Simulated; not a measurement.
# Ga on the Sn site in SnO₂: how the atoms around it move

Ga on the Sn site in SnO₂, a crystal with space group P4₂/mnm: charge state +1, in a supercell of 72 atoms. The atoms were relaxed with r²SCAN.

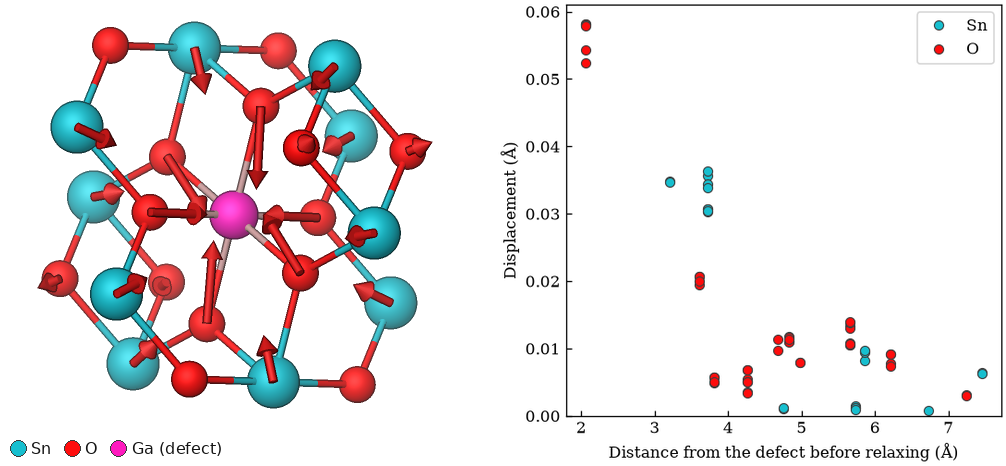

Left: the surroundings of the defect before relaxing, with arrows 26 times as long as the displacements. Right: how far each other atom moves.

The nearest neighbours of the Ga atom are six O. Their distance from it shrinks from 2.06 to 2.01 Å on average. The largest displacement of another atom is 0.06 Å; beyond 4.8 Å, half the shortest distance between a defect and its periodic image, no atom moves by more than 0.02 Å.

The run (relaxation of atoms, r2SCAN, GaSn23O48, 72 atoms, charge +1, k-mesh 1×1×1, cutoff 500 eV) took 87 s on 8 threads of Arm Neoverse V2, shared host.
